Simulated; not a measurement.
# Ionisation energy and size from La to Gd

Aim: how ionisation energy and size change along these elements, and how far this level of theory lands from NIST. Each species and its ion are run in their NIST ground configurations.

Program: a radial shooting solver on a logarithmic mesh, Libxc functionals. Level of theory: scalar-relativistic Kohn-Sham, LDA (Slater exchange, Perdew-Wang correlation), spin-polarised, spherical densities, point nucleus; open shells are filled with parallel spins first. These are calculated values, not measurements, unless marked.

**What was measured.**

NIST Atomic Spectra Database reports: ionisation energy of La 5.5769 ± 0.0006 eV; ionisation energy of Ce 5.5386 eV; ionisation energy of Nd 5.525 ± 0.0006 eV; ionisation energy of Pm 5.58187 eV; ionisation energy of Sm 5.64372 eV; ionisation energy of Eu 5.67038 eV; ionisation energy of Gd 6.1498 eV.

The runs below are set against these values where they give the same quantity.

## Step 1: The system

| Item | Value |
| --- | --- |
| species | La, Ce, Pr, Nd, Pm, Sm, Eu, Gd |
| runs | 16, each species and its next ion |

In the logs a row gives level, spin channel, occupation and eigenvalue; Etot, Ekin, Encl (electron-nucleus), Eh (Hartree) and Exc are energies, all in hartree; err is the last residual, it the number of iterations.

## Step 2: La, [Xe] 5d1 6s2

Settings of this run:

```text
Z 57
configuration [Xe] 5d1 6s2
relativity scalar-relativistic
functional lda,pw
spin polarised
nucleus point
c 137.035999084
```

Launch:

```bash
python run_ks.py task.json out
```

All runs below come from this command, one after another.

What it wrote:

```text
1s      1   1.0000       -1422.64537692
2s      1   1.0000        -226.51059345
2p      1   3.0000        -203.11472843
3s      1   1.0000         -48.43057794
3p      1   3.0000         -40.95907242
3d      1   5.0000         -30.19566002
4s      1   1.0000          -9.76696920
4p      1   3.0000          -7.33504825
4d      1   5.0000          -3.81548165
5s      1   1.0000          -1.43981424
5p      1   3.0000          -0.83153894
5d      1   1.0000          -0.12463483
6s      1   1.0000          -0.14478403
1s      2   1.0000       -1422.64540875
2s      2   1.0000        -226.50965009
2p      2   3.0000        -203.11398548
3s      2   1.0000         -48.42997946
3p      2   3.0000         -40.95844027
3d      2   5.0000         -30.19482581
4s      2   1.0000          -9.76545948
4p      2   3.0000          -7.33357509
4d      2   5.0000          -3.81380224
5s      2   1.0000          -1.42985851
5p      2   3.0000          -0.81855476
5d      2   0.0000          -0.10915485
6s      2   1.0000          -0.13443978
Etot -8486.876339964942
Ekin 8975.291811093273
Encl -20545.152441337297
Eh 3279.630196273769
Exc -196.64590599468673
err 1.6663230641477157e-09
it 14
```

Highest occupied level: 5d up at -3.391 eV.

Radial moments (bohr):

```csv
level,occupation,energy (eV),<r>,outermost maximum (interpolated),90 % within,nodes
5s up,1,-39.179,1.556,1.41,2.24,4
5s down,1,-38.908,1.552,1.40,2.23,4
5p up,3,-22.627,1.807,1.58,2.64,3
5p down,3,-22.274,1.801,1.58,2.63,3
6s up,1,-3.940,4.333,3.74,6.34,5
6s down,1,-3.658,4.429,3.79,6.51,5
5d up,1,-3.391,2.974,2.24,4.72,2
5d down,0,-2.970,3.030,2.23,4.86,2
```

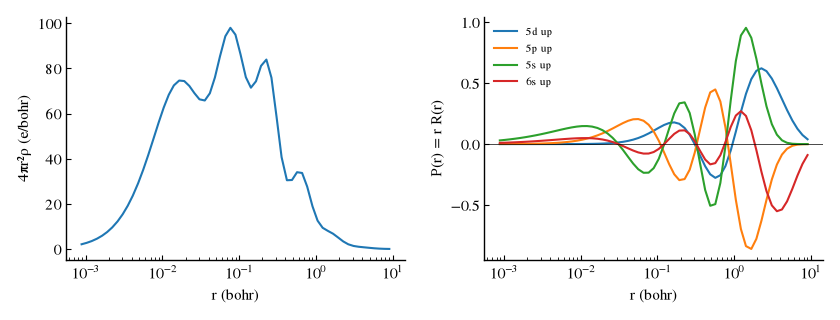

Left: shells in the radial density. Right: radial functions of the outer levels.

## Step 3: La⁺, [Xe] 5d2

Settings of this run:

```text
Z 57
configuration [Xe] 5d2
relativity scalar-relativistic
functional lda,pw
spin polarised
nucleus point
c 137.035999084
```

What it wrote:

```text
1s      1   1.0000       -1422.78693962
2s      1   1.0000        -226.64834759
2p      1   3.0000        -203.25262370
3s      1   1.0000         -48.56911647
3p      1   3.0000         -41.09762689
3d      1   5.0000         -30.33394920
4s      1   1.0000          -9.90663241
4p      1   3.0000          -7.47467836
4d      1   5.0000          -3.95503104
5s      1   1.0000          -1.58626387
5p      1   3.0000          -0.98336587
5d      1   2.0000          -0.28423111
1s      2   1.0000       -1422.78707010
2s      2   1.0000        -226.64647326
2p      2   3.0000        -203.25115827
3s      2   1.0000         -48.56795705
3p      2   3.0000         -41.09640036
3d      2   5.0000         -30.33230904
4s      2   1.0000          -9.90367360
4p      2   3.0000          -7.47180726
4d      2   5.0000          -3.95178333
5s      2   1.0000          -1.56651328
5p      2   3.0000          -0.95715458
5d      2   0.0000          -0.24877078
Etot -8486.658257201332
Ekin 8975.037099903335
Encl -20536.79868908414
Eh 3271.7204244570703
Exc -196.61709247759757
err 1.0259680210969982e-09
it 14
```

Ionisation energy of La: 5.934 eV.

## Step 4: Ce, [Xe] 4f1 5d1 6s2

Settings of this run:

```text
Z 58
configuration [Xe] 4f1 5d1 6s2
relativity scalar-relativistic
functional lda,pw
spin polarised
nucleus point
c 137.035999084
```

What it wrote:

```text
1s      1   1.0000       -1478.41838817
2s      1   1.0000        -236.75449173
2p      1   3.0000        -212.14218789
3s      1   1.0000         -50.96689522
3p      1   3.0000         -43.13871177
3d      1   5.0000         -31.98863561
4s      1   1.0000         -10.30934030
4p      1   3.0000          -7.75184312
4d      1   5.0000          -4.07010014
4f      1   1.0000          -0.21795359
5s      1   1.0000          -1.50785800
5p      1   3.0000          -0.86723092
5d      1   1.0000          -0.12566085
6s      1   1.0000          -0.14792401
1s      2   1.0000       -1478.41842025
2s      2   1.0000        -236.75330204
2p      2   3.0000        -212.14127971
3s      2   1.0000         -50.95663685
3p      2   3.0000         -43.12849578
3d      2   5.0000         -31.98021349
4s      2   1.0000         -10.28143202
4p      2   3.0000          -7.72378862
4d      2   5.0000          -4.04182618
4f      2   0.0000          -0.18979362
5s      2   1.0000          -1.48114792
5p      2   3.0000          -0.84120665
5d      2   0.0000          -0.10515341
6s      2   1.0000          -0.13577499
Etot -8853.89896560404
Ekin 9382.408454948694
Encl -21453.6968122527
Eh 3419.998437410895
Exc -202.609045710929
err 9.92745514247058e-10
it 14
```

Highest occupied level: 5d up at -3.419 eV.

## Step 5: Ce⁺, [Xe] 4f1 5d2

Settings of this run:

```text
Z 58
configuration [Xe] 4f1 5d2
relativity scalar-relativistic
functional lda,pw
spin polarised
nucleus point
c 137.035999084
```

What it wrote:

```text
1s      1   1.0000       -1478.56330943
2s      1   1.0000        -236.89580687
2p      1   3.0000        -212.28360139
3s      1   1.0000         -51.10934796
3p      1   3.0000         -43.28117048
3d      1   5.0000         -32.13079709
4s      1   1.0000         -10.45239968
4p      1   3.0000          -7.89478182
4d      1   5.0000          -4.21279977
4f      1   1.0000          -0.36337729
5s      1   1.0000          -1.65611054
5p      1   3.0000          -1.02078394
5d      1   2.0000          -0.28739469
1s      2   1.0000       -1478.56344262
2s      2   1.0000        -236.89367452
2p      2   3.0000        -212.28195911
3s      2   1.0000         -51.09861642
3p      2   3.0000         -43.27044743
3d      2   5.0000         -32.12163446
4s      2   1.0000         -10.42328663
4p      2   3.0000          -7.86556032
4d      2   5.0000          -4.18316341
4f      2   0.0000          -0.33038423
5s      2   1.0000          -1.61964332
5p      2   3.0000          -0.98158895
5d      2   0.0000          -0.24650555
Etot -8853.676155052464
Ekin 9382.147253708212
Encl -21445.000706860577
Eh 3411.7582772847236
Exc -202.58097918482298
err 3.2523494608953074e-10
it 14
```

Ionisation energy of Ce: 6.063 eV.

## Step 6: Pr, [Xe] 4f3 6s2

Settings of this run:

```text
Z 59
configuration [Xe] 4f3 6s2
relativity scalar-relativistic
functional lda,pw
spin polarised
nucleus point
c 137.035999084
```

What it wrote:

```text
1s      1   1.0000       -1535.19683579
2s      1   1.0000        -247.00117438
2p      1   3.0000        -221.11396920
3s      1   1.0000         -53.26951500
3p      1   3.0000         -45.06984265
3d      1   5.0000         -33.52699142
4s      1   1.0000         -10.59408854
4p      1   3.0000          -7.91377822
4d      1   5.0000          -4.08013895
4f      1   3.0000          -0.07346054
5s      1   1.0000          -1.45565939
5p      1   3.0000          -0.80534674
6s      1   1.0000          -0.13413320
1s      2   1.0000       -1535.19684918
2s      2   1.0000        -247.00048935
2p      2   3.0000        -221.11352168
3s      2   1.0000         -53.24189798
3p      2   3.0000         -45.04245667
3d      2   5.0000         -33.50540647
4s      2   1.0000         -10.52048163
4p      2   3.0000          -7.83969890
4d      2   5.0000          -4.00595303
4f      2   0.0000          -0.01163567
5s      2   1.0000          -1.40719079
5p      2   3.0000          -0.76727953
6s      2   1.0000          -0.12832373
Etot -9230.651739155568
Ekin 9801.761643203638
Encl -22402.343283343755
Eh 3578.9962946383885
Exc -209.0663936538404
err 4.797747262087553e-09
it 14
```

Highest occupied level: 4f up at -1.999 eV.

## Step 7: Pr⁺, [Xe] 4f3 6s1

Settings of this run:

```text
Z 59
configuration [Xe] 4f3 6s1
relativity scalar-relativistic
functional lda,pw
spin polarised
nucleus point
c 137.035999084
```

What it wrote:

```text
1s      1   1.0000       -1535.41515875
2s      1   1.0000        -247.21865323
2p      1   3.0000        -221.33152151
3s      1   1.0000         -53.48617937
3p      1   3.0000         -45.28652357
3d      1   5.0000         -33.74373580
4s      1   1.0000         -10.81119556
4p      1   3.0000          -8.13101931
4d      1   5.0000          -4.29762982
4f      1   3.0000          -0.29101776
5s      1   1.0000          -1.67475878
5p      1   3.0000          -1.02411685
6s      1   1.0000          -0.31754318
1s      2   1.0000       -1535.41478185
2s      2   1.0000        -247.21772291
2p      2   3.0000        -221.33084629
3s      2   1.0000         -53.45808589
3p      2   3.0000         -45.25866299
3d      2   5.0000         -33.72172997
4s      2   1.0000         -10.73654857
4p      2   3.0000          -8.05582905
4d      2   5.0000          -4.22216624
4f      2   0.0000          -0.22527775
5s      2   1.0000          -1.62373707
5p      2   3.0000          -0.98169783
6s      2   0.0000          -0.28484274
Etot -9230.445021425256
Ekin 9801.560098760347
Encl -22389.404177149325
Eh 3566.3346806031086
Exc -208.93562363938545
err 1.2469605036649879e-09
it 14
```

E(Pr⁺) − E(Pr) = 5.625 eV.

## Step 8: Nd, [Xe] 4f4 6s2

Settings of this run:

```text
Z 60
configuration [Xe] 4f4 6s2
relativity scalar-relativistic
functional lda,pw
spin polarised
nucleus point
c 137.035999084
```

What it wrote:

```text
1s      1   1.0000       -1593.44675297
2s      1   1.0000        -257.75033997
2p      1   3.0000        -230.51918575
3s      1   1.0000         -55.90105962
3p      1   3.0000         -47.31263800
3d      1   5.0000         -35.36490530
4s      1   1.0000         -11.12966234
4p      1   3.0000          -8.31542238
4d      1   5.0000          -4.31445692
4f      1   4.0000          -0.09937039
5s      1   1.0000          -1.51376271
5p      1   3.0000          -0.83222996
6s      1   1.0000          -0.13618943
1s      2   1.0000       -1593.44676401
2s      2   1.0000        -257.74919588
2p      2   3.0000        -230.51841464
3s      2   1.0000         -55.86054455
3p      2   3.0000         -47.27247565
3d      2   5.0000         -35.33332228
4s      2   1.0000         -11.02620819
4p      2   3.0000          -8.21171459
4d      2   5.0000          -4.21119269
4f      2   0.0000          -0.01301129
5s      2   1.0000          -1.44968240
5p      2   3.0000          -0.78257863
6s      2   1.0000          -0.12927407
Etot -9617.18509599707
Ekin 10233.768959321775
Encl -23365.817376569987
Eh 3730.1949342980424
Exc -215.33161304690137
err 9.598377292892001e-09
it 14
```

4f up is the highest filled level (-2.704 eV).

## Step 9: Nd⁺, [Xe] 4f4 6s1

Settings of this run:

```text
Z 60
configuration [Xe] 4f4 6s1
relativity scalar-relativistic
functional lda,pw
spin polarised
nucleus point
c 137.035999084
```

What it wrote:

```text
1s      1   1.0000       -1593.66880222
2s      1   1.0000        -257.97159565
2p      1   3.0000        -230.74050606
3s      1   1.0000         -56.12157211
3p      1   3.0000         -47.53316495
3d      1   5.0000         -35.58548969
4s      1   1.0000         -11.35056648
4p      1   3.0000          -8.53644549
4d      1   5.0000          -4.53569458
4f      1   4.0000          -0.32069367
5s      1   1.0000          -1.73634868
5p      1   3.0000          -1.05444514
6s      1   1.0000          -0.32239721
1s      2   1.0000       -1593.66842427
2s      2   1.0000        -257.97020748
2p      2   3.0000        -230.73950896
3s      2   1.0000         -56.08059936
3p      2   3.0000         -47.49254697
3d      2   5.0000         -35.55350184
4s      2   1.0000         -11.24613697
4p      2   3.0000          -8.43169412
4d      2   5.0000          -4.43122840
4f      2   0.0000          -0.23058309
5s      2   1.0000          -1.66977864
5p      2   3.0000          -1.00042327
6s      2   0.0000          -0.28769319
Etot -9616.976452568526
Ekin 10233.56535690308
Encl -23352.436065211194
Eh 3717.093482294821
Exc -215.1992265552343
err 9.424450045631718e-09
it 14
```

Ionisation energy of Nd: 5.677 eV.

(Part 1 of 2 ends here.)

Timing: 16 timed runs behind this took 0.26 to 0.33 s of wall time each (median 0.3 s), on one thread (processor not recorded).
